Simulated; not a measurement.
# Tc (P6_3/mmc): converging λ and the resistivity

One setting at a time: how far do λ and ρ(300 K) of Tc (P6_3/mmc) move? The first relaxation steps of the session are not shown, so no cell shown is the starting entry, unless a step says so.

Calculated with an electronic-structure code; DFT PBE, scalar-relativistic, plane waves, PAW.

### Step 1. The cell after earlier relaxation steps

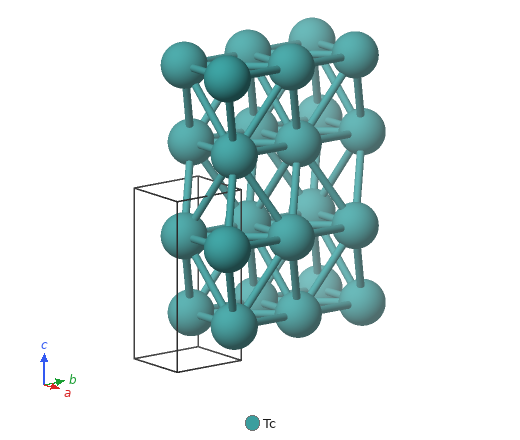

The starting structure, seen slightly off an axis (technetium teal). 2×3×2 cells are drawn.

Coordinates:

```cif
data_structure
_symmetry_space_group_name_H-M 'P 1'
_symmetry_Int_Tables_number 1
_cell_length_a 2.7513
_cell_length_b 2.7513
_cell_length_c 4.4034
_cell_angle_alpha 90.000
_cell_angle_beta 90.000
_cell_angle_gamma 120.000
_cell_volume 28.87
loop_
_atom_site_label
_atom_site_type_symbol
_atom_site_fract_x
_atom_site_fract_y
_atom_site_fract_z
_atom_site_occupancy
Tc1 Tc 0.33333 0.66667 0.25000 1
Tc2 Tc 0.66667 0.33333 0.75000 1
```

### Step 2. Relaxing tightly for phonons

Residual forces and stress shift phonon frequencies, so the cell is relaxed again, with tight thresholds and the mesh and smearing of this input. Earlier relaxation steps are not shown.

The input, input.yaml:

```yaml
crystal:
  lattice:
    - [2.7513498793, 0.0, 0.0]
    - [-1.3756749397, 2.3827388902, 0.0]
    - [0.0, 0.0, 4.4033547095]
  atoms:
    - { symbol: Tc, position: [0.3333333333, 0.6666666667, 0.25] }
    - { symbol: Tc, position: [0.6666666667, 0.3333333333, 0.75] }
kpoints:
  mp_grid: { grid: [12, 12, 8] }
hamiltonian:
  xc: pbe
scf:
  occupations: { method: methfessel_paxton, width: 0.2 }
output:
  forces: true
  stress: true
  eigenvalues: true
relax:
  adjacent_minimum: "off"
  f_tol: 0.001
  max_steps: 60
  cell: { stress_tol: 0.01 }
```

Launch:

```console
$ dft run input.yaml --threads 16 --pin off --max-ram 122880MiB --backend cuda --events-out ev --progress --plain --runs-dir out
```

Numbers of over 12 decimals in the logs are rounded to 6 here.

The log of the run:

```text
[the first part of the log is left out]
  E_hartree    = 644.922176
  E_xc         = -479.034539
  E_vxc        = -589.984614  (∫ρ·V_xc dr)
  E_paw        = -6556.516710  (= ΣΔE_a)
  E_vpaw       = -240.629808  (= ΣTr[D̂ρ^β])
  E_aug_tail   = -0.000060  (compensation charges beyond the density's cutoff)
  E_ewald      = -3843.192327
  E_smearing   = -0.000187  (= −TS)
  E_closure    = 0.000000  (closes the sum)
  Σ components = -10796.085559   (vs F -10796.085559, Δ=0.00e0)
--- Forces (eV/Å), atoms counted from 1 ---
  atom   1  Tc    -0.00000000     0.00000000     0.00000000
  atom   2  Tc     0.00000000    -0.00000000    -0.00000000
  max |Σ_I F_I| component: 1.39e-17 eV/Å
--- Stress (GPa, compression-positive) ---
       -0.000349       0.000000       0.000000
        0.000000      -0.000349      -0.000000
        0.000000      -0.000000       0.001072
  P = ⅓ Tr σ = 0.0001 GPa (0.001 kbar)
--- Band table (eV; the first three rows and the last of 95) ---
  k-point 0: bands = ["-44.6475", "-44.4129", "-17.2523", "-16.1771", "-16.1771", "-15.9932", "-15.9932", "-15.9480", "14.8705", "16.7682", "20.6079", "20.6079", "20.6994", "21.3215", "21.3215", "22.0028", "22.0028", "23.8155", "24.6466"]
  k-point 1: bands = ["-44.6387", "-44.4220", "-17.2052", "-16.1701", "-16.1701", "-16.0005", "-16.0002", "-16.0002", "15.0416", "16.8202", "20.5207", "20.5207", "20.6083", "21.2192", "21.2192", "22.2328", "22.2328", "23.3121", "24.6579"]
  k-point 2: bands = ["-44.6137", "-44.4478", "-17.0702", "-16.1504", "-16.1504", "-16.1488", "-16.0203", "-16.0203", "15.5222", "16.9429", "20.3825", "20.3956", "20.3956", "20.9711", "20.9711", "22.1753", "22.7645", "22.7645", "24.6204"]
  k-point 94: bands = ["-44.3805", "-44.3805", "-16.9896", "-16.9896", "-16.7120", "-16.7120", "-16.1800", "-16.1800", "18.3493", "18.3493", "18.8997", "18.8997", "20.3812", "20.3812", "22.0497", "22.0497", "24.7138", "24.7138", "31.3940"]
--- Relaxed structure (3 steps of the walk, 2 accepted, 1 SCFs on fresh bases) ---
  F+E_penalty+E_count = -10796.08555894 eV   max|allowed force component| = 1.619e-17 eV/Å   (the final SCF, on the basis selected at the relaxed cell)
  cell:  # Å, volume = 28.8629 Å³
    - [2.751168, 2.8865563968227667e-11, 0.0]
    - [-1.375584, 2.382581, 0.0]
    - [0.0, 0.0, 4.403266]
  atoms:
    - { symbol: Tc, position: [0.333333, 0.666667, 0.250000] }
    - { symbol: Tc, position: [0.666667, 0.333333, 0.750000] }
```

It took 3.1 s on 1 × NVIDIA GB200 with 16 threads of Arm Neoverse V2, shared host; peak memory 1.1 GiB.

Little changed from the start: no atom moved by 0.005 Å and no cell edge by 0.1 %.

This step gave:

- pressure: 1.24e-4 GPa
- volume per atom: 14.43 Å³/atom
- metallic on mesh: yes
- gap on the k-mesh: 0 eV

The largest force is now zero by symmetry and the largest stress component 0.0011 GPa, small enough for phonons.

### Step 3. Resistivity: k mesh 24×24×12

In the harmonic theory a mass change moves the frequencies and leaves λ of an element unchanged.

The input, input.yaml:

```yaml
crystal:
  lattice:
    - [2.7511681375, 0.0, 0.0]
    - [-1.3755840688, 2.3825814971, 0.0]
    - [0.0, 0.0, 4.4032662231]
  atoms:
    - { symbol: Tc, position: [0.3333333333, 0.6666666667, 0.25] }
    - { symbol: Tc, position: [0.6666666667, 0.3333333333, 0.75] }
kpoints:
  mp_grid: { grid: [24, 24, 12] }
hamiltonian:
  xc: pbe
scf:
  occupations: { method: methfessel_paxton, width: 0.2 }
output:
  eigenvalues: true
phonons:
  method: dfpt
  qmesh: [6, 6, 3]
  temperatures: { t_max: 1000, t_step: 50 }
  qpath:
    path:
      - [[0.0, 0.0, 0.0], [0.5, 0.0, 0.0], [0.33333333, 0.33333333, 0.0], [0.0, 0.0, 0.0], [0.0, 0.0, 0.5], [0.5, 0.0, 0.5], [0.33333333, 0.33333333, 0.5], [0.0, 0.0, 0.5]]
      - [[0.5, 0.0, 0.5], [0.5, 0.0, 0.0]]
    npoints: 6
  electrical_resistivity:
    mesh: [24, 24, 12]
    temperatures: [20.0, 50.0, 80.0, 100.0, 150.0, 200.0, 273.0, 300.0, 400.0, 500.0, 600.0, 800.0]
  superconductivity: { mesh: [24, 24, 12], eliashberg_equations: false }
  masses: [{ species: Tc, mass: 97.907 }]
```

The log of the run:

```text
[the first part of the log is left out]
DFPT response loops at q = (0, 0, 0.333333) (fractional): mixed as the last ones told, above
[...]
DFPT response loops at q = (0, 0.166667, 0) (fractional): mixed as the last ones told, above
[...]
SCF converged after 8 iterations
[...]
k-point 2: bands = ["-44.6404", "-44.4373", "-17.1787", "-16.1715", "-16.1715", "-16.0501", "-16.0123", "-16.0123", "15.1706", "16.8552", "20.4708", "20.4708", "20.5375", "21.1443", "21.1443", "22.3824", "22.3824", "22.9691", "24.6509"]
  k-point 426: bands = ["-44.3890", "-44.3890", "-16.9970", "-16.9970", "-16.7184", "-16.7184", "-16.1887", "-16.1887", "18.3444", "18.3444", "18.8970", "18.8970", "20.3791", "20.3791", "22.0459", "22.0459", "24.7074", "24.7074", "31.3908"]
--- Phonons (Γ-DFPT): 2 representative perturbations + reference (Σ response iterations 10) ---
  ASR residual: 2.565e-5 → 0.000e0 eV/Å²; symmetrization residual: 7.056e-10 eV/Å²
  ASR residual per site (eV/Å²): 2.57e-5 2.57e-5
  Γ frequencies (cm⁻¹): -35.66 0.00 0.00 0.00 139.71 139.71
--- Phonons (arbitrary-q DFPT): 14 irreducible q on the 6×6×3 mesh ---
  q = [0.0000, 0.0000, 0.0000] (star 1, of the zone-centre solve; hermiticity 2.01e-10, symmetrization 1.00e-10): -35.66 -0.00 0.00 0.00 139.71 139.71
  q = [0.0000, 0.0000, 0.3333] (star 2, 2 solved perturbations in 2172 linear systems a pass and spin channel, the states on 732 of 6912 k-point pairs; hermiticity 4.45e-10, symmetrization 2.22e-10): 77.47 77.47 111.25 111.25 155.58 218.54
  q = [0.0000, 0.1667, 0.0000] (star 6, 3 solved perturbations in 6300 linear systems a pass and spin channel, the states on 2100 of 6912 k-point pairs; hermiticity 1.30e-9, symmetrization 5.41e-13): 74.31 77.16 119.31 137.71 139.35 172.59
  q = [0.0000, 0.1667, 0.3333] (star 12, 3 solved perturbations in 10800 linear systems a pass and spin channel, the states on 3600 of 6912 k-point pairs; hermiticity 9.87e-10, symmetrization 3.54e-13): 101.60 111.57 121.74 147.44 183.06 203.03
  q = [0.0000, 0.3333, 0.0000] (star 6, 3 solved perturbations in 6300 linear systems a pass and spin channel, the states on 2100 of 6912 k-point pairs; hermiticity 7.56e-10, symmetrization 4.74e-13): 112.07 119.22 142.40 173.04 202.34 209.69
  q = [0.0000, 0.3333, 0.3333] (star 12, 3 solved perturbations in 10800 linear systems a pass and spin channel, the states on 3600 of 6912 k-point pairs; hermiticity 8.00e-10, symmetrization 5.85e-13): 124.57 131.83 142.92 156.14 205.46 214.46
  q = [0.0000, -0.5000, 0.0000] (star 3, 3 solved perturbations in 3297 linear systems a pass and spin channel, the states on 1099 of 6912 k-point pairs; hermiticity 5.94e-10, symmetrization 3.34e-13): 115.36 131.81 148.63 203.99 229.92 234.60
  q = [0.0000, -0.5000, 0.3333] (star 6, 3 solved perturbations in 5652 linear systems a pass and spin channel, the states on 1884 of 6912 k-point pairs; hermiticity 7.30e-10, symmetrization 8.90e-13): 123.06 140.14 141.97 146.44 209.05 225.41
  q = [0.1667, 0.1667, 0.0000] (star 6, 2 solved perturbations in 6300 linear systems a pass and spin channel, the states on 2100 of 6912 k-point pairs; hermiticity 6.96e-12, symmetrization 1.37e-13): 117.21 121.59 138.37 144.79 194.19 201.56
  q = [0.1667, 0.1667, 0.3333] (star 12, 2 solved perturbations in 10800 linear systems a pass and spin channel, the states on 3600 of 6912 k-point pairs; hermiticity 5.26e-12, symmetrization 1.09e-12): 112.34 124.60 147.94 160.26 199.45 210.61
  q = [0.1667, 0.3333, 0.0000] (star 12, 3 solved perturbations in 12096 linear systems a pass and spin channel, the states on 4032 of 6912 k-point pairs; hermiticity 9.56e-12, symmetrization 2.55e-14): 140.92 144.40 163.07 189.26 216.08 221.96
  q = [0.1667, 0.3333, 0.3333] (star 24, 3 solved perturbations in 20736 linear systems a pass and spin channel, the states on 6912 of 6912 k-point pairs; hermiticity 8.01e-12, symmetrization 1.87e-14): 102.56 126.55 157.59 165.61 208.97 222.72
  q = [0.3333, 0.3333, 0.0000] (star 2, 2 solved perturbations in 2268 linear systems a pass and spin channel, the states on 763 of 6912 k-point pairs; hermiticity 4.00e-10, symmetrization 2.00e-10): 165.41 184.68 184.70 184.70 221.82 221.82
  q = [0.3333, 0.3333, 0.3333] (star 4, 2 solved perturbations in 3888 linear systems a pass and spin channel, the states on 1308 of 6912 k-point pairs; hermiticity 4.06e-10, symmetrization 2.03e-10): 95.03 95.03 182.82 183.55 222.31 222.31
  sum rule: each row above includes the acoustic sum rule's correction from the zone centre's row sums; it moved no ω² by more than (0.27 cm⁻¹)²
  mesh force constants: q→R imaginary residual 5.49e-19; ASR residual 2.565e-5 → 0.000e0 eV/Å²; symmetrization residual 1.243e-14 eV/Å²
  interpolated dispersion: 50 rows × 6 modes
  density of states and harmonic sums: on the 30×30×15 q-mesh, interpolated from the force constants of a 6×6×3 supercell (no non-analytic term)
  largest difference from the sums on the solved wave vectors: F 9.90e-3 eV, S 1.30e-5 and C_V 3.13e-6 eV/K
  zero-point energy: 0.059134 eV/cell   skipped modes (ω ≤ 0): 5, of them read as no rigid motion or as one in doubt: 2 (5.185e-4 modes/cell left out, lowest -35.66 cm⁻¹)   left out of the sums: 1.23e-4 of the cell's modes: C_V's classical limit lies that fraction below 3 k_B per atom; for a crystal, a wire or a layer, F and S can be off by more, and a phonons.interpolated_qmesh denser along its periods is the remedy for the sampling
```

Run time: 20 s. Hardware: 1 × NVIDIA GB200 with 16 threads; peak memory 4.5 GiB.

The run ended with an error.

The program's message: “electrical resistivity: the mode of lowest frequency at the wavevector [0.0000, 0.0000, 0.0000] is imaginary, -35.66 cm⁻¹ (written negative): the force constants describe an unstable lattice; relax th …”

The run stops because a mode is imaginary on the scattering mesh, where no scattering rate is defined; denser k meshes, other smearings and, between solved wavevectors, finer q meshes show whether the instability is real.

### Step 4. Coupling and resistivity: k mesh 12×12×6

In the harmonic theory a mass change moves the frequencies and leaves λ of an element unchanged.

input.yaml, as its differences from that of step 3:

```diff
@@ -9,3 +9,3 @@
 kpoints:
-  mp_grid: { grid: [24, 24, 12] }
+  mp_grid: { grid: [12, 12, 6] }
 hamiltonian:
```

The log of the run:

```text
[the first part of the log is left out]
[...]
SCF 2 converged in 8 iterations: F = -10796.084657 eV  dr2 = 1.77e-13
[...]
SCF converged after 8 iterations
[...]
k-point 1: bands = ["-44.6332", "-44.4300", "-17.1719", "-16.1651", "-16.1651", "-16.0430", "-16.0058", "-16.0058", "15.1710", "16.8565", "20.4739", "20.4739", "20.5413", "21.1475", "21.1475", "22.3873", "22.3873", "22.9709", "24.6564"]
  k-point 2: bands = ["-44.5908", "-44.4735", "-16.9424", "-16.2912", "-16.1317", "-16.1317", "-16.0397", "-16.0397", "15.9611", "17.0078", "20.2263", "20.3633", "20.3633", "20.7819", "20.7819", "21.3668", "23.1825", "23.1825", "24.5039"]
  k-point 75: bands = ["-44.3817", "-44.3817", "-16.9907", "-16.9907", "-16.7122", "-16.7122", "-16.1818", "-16.1818", "18.3481", "18.3481", "18.8995", "18.8995", "20.3815", "20.3815", "22.0495", "22.0495", "24.7122", "24.7122", "31.3937"]
--- Phonons (Γ-DFPT): 2 representative perturbations + reference (Σ response iterations 10) ---
  ASR residual: 4.156e-5 → 0.000e0 eV/Å²; symmetrization residual: 7.040e-10 eV/Å²
  ASR residual per site (eV/Å²): 4.16e-5 4.16e-5
  Γ frequencies (cm⁻¹): 0.00 0.00 0.00 68.38 142.70 142.70
--- Phonons (arbitrary-q DFPT): 14 irreducible q on the 6×6×3 mesh ---
  q = [0.0000, 0.0000, 0.0000] (star 1, of the zone-centre solve; hermiticity 1.92e-10, symmetrization 9.60e-11): -0.00 -0.00 0.00 68.38 142.70 142.70
  q = [0.0000, 0.0000, 0.3333] (star 2, 2 solved perturbations in 330 linear systems a pass and spin channel, the states on 114 of 864 k-point pairs; hermiticity 4.62e-10, symmetrization 2.31e-10): 77.11 77.11 110.99 110.99 156.22 211.89
  q = [0.0000, 0.1667, 0.0000] (star 6, 3 solved perturbations in 936 linear systems a pass and spin channel, the states on 312 of 864 k-point pairs; hermiticity 1.37e-9, symmetrization 6.09e-13): 72.43 75.32 121.23 135.86 139.17 168.27
  q = [0.0000, 0.1667, 0.3333] (star 12, 3 solved perturbations in 1404 linear systems a pass and spin channel, the states on 468 of 864 k-point pairs; hermiticity 1.04e-9, symmetrization 4.43e-13): 98.42 108.74 120.78 144.01 181.54 196.06
  q = [0.0000, 0.3333, 0.0000] (star 6, 3 solved perturbations in 936 linear systems a pass and spin channel, the states on 312 of 864 k-point pairs; hermiticity 7.99e-10, symmetrization 6.62e-13): 110.68 121.43 137.94 176.43 194.23 206.41
  q = [0.0000, 0.3333, 0.3333] (star 12, 3 solved perturbations in 1404 linear systems a pass and spin channel, the states on 468 of 864 k-point pairs; hermiticity 8.23e-10, symmetrization 6.91e-13): 124.38 130.24 141.98 151.78 202.41 211.29
  q = [0.0000, -0.5000, 0.0000] (star 3, 3 solved perturbations in 516 linear systems a pass and spin channel, the states on 172 of 864 k-point pairs; hermiticity 6.09e-10, symmetrization 2.97e-13): 108.39 135.45 150.20 202.14 226.57 232.54
  q = [0.0000, -0.5000, 0.3333] (star 6, 3 solved perturbations in 774 linear systems a pass and spin channel, the states on 258 of 864 k-point pairs; hermiticity 7.55e-10, symmetrization 3.70e-12): 124.95 134.28 142.22 142.70 202.79 223.73
  q = [0.1667, 0.1667, 0.0000] (star 6, 2 solved perturbations in 936 linear systems a pass and spin channel, the states on 312 of 864 k-point pairs; hermiticity 1.52e-11, symmetrization 7.52e-14): 114.02 118.99 136.11 146.87 190.80 200.22
  q = [0.1667, 0.1667, 0.3333] (star 12, 2 solved perturbations in 1404 linear systems a pass and spin channel, the states on 468 of 864 k-point pairs; hermiticity 4.13e-12, symmetrization 7.08e-13): 113.45 119.07 144.46 154.79 191.92 208.03
  q = [0.1667, 0.3333, 0.0000] (star 12, 3 solved perturbations in 1728 linear systems a pass and spin channel, the states on 576 of 864 k-point pairs; hermiticity 6.29e-12, symmetrization 2.79e-14): 137.01 147.32 161.51 186.76 210.24 222.56
  q = [0.1667, 0.3333, 0.3333] (star 24, 3 solved perturbations in 2592 linear systems a pass and spin channel, the states on 864 of 864 k-point pairs; hermiticity 1.27e-11, symmetrization 7.77e-15): 106.37 125.86 154.26 162.32 203.99 218.61
  q = [0.3333, 0.3333, 0.0000] (star 2, 2 solved perturbations in 360 linear systems a pass and spin channel, the states on 124 of 864 k-point pairs; hermiticity 3.92e-10, symmetrization 1.96e-10): 166.48 180.57 180.57 185.80 224.97 224.97
  q = [0.3333, 0.3333, 0.3333] (star 4, 2 solved perturbations in 540 linear systems a pass and spin channel, the states on 186 of 864 k-point pairs; hermiticity 4.29e-10, symmetrization 2.15e-10): 84.96 84.96 172.71 179.14 216.68 216.68
  sum rule: each row above includes the acoustic sum rule's correction from the zone centre's row sums; it moved no ω² by more than (0.34 cm⁻¹)²
  mesh force constants: q→R imaginary residual 5.83e-19; ASR residual 4.156e-5 → 0.000e0 eV/Å²; symmetrization residual 9.770e-15 eV/Å²
  interpolated dispersion: 50 rows × 6 modes
  density of states and harmonic sums: on the 30×30×15 q-mesh, interpolated from the force constants of a 6×6×3 supercell (no non-analytic term)
  largest difference from the sums on the solved wave vectors: F 8.15e-3 eV, S 1.05e-5 and C_V 2.32e-6 eV/K
  zero-point energy: 0.058234 eV/cell   skipped modes (ω ≤ 0): 5, of them read as no rigid motion or as one in doubt: 2 (5.926e-4 modes/cell left out, lowest -17.12 cm⁻¹)   left out of the sums: 1.36e-4 of the cell's modes: C_V's classical limit lies that fraction below 3 k_B per atom; for a crystal, a wire or a layer, F and S can be off by more, and a phonons.interpolated_qmesh denser along its periods is the remedy for the sampling
```

Run time: 35 s. Hardware: 1 × NVIDIA GB200 with 16 threads; peak memory 6.2 GiB.

The run ended with an error.

The program's message: “electrical resistivity: the phonon self-energy gives or leaves a mode of imaginary frequency on the scattering mesh, on its own coarse k mesh or nearer the zone's centre than that mesh's first points: …”

The self-energy step leaves a mode imaginary somewhere between the solved wavevectors, and the run stops; that can be an artefact of the interpolation at long waves.

[end of part 1 of 5]

[Logs are printed without paths, hosts, clocks, repeated set-up lines and the standing remarks that a program may print on its own settings, such as how far it seeks lower states.]

[Hosts, paths, dates, database ids (printed as entryN), source tags and the programs' standing remarks are cut or masked in the printed files.]
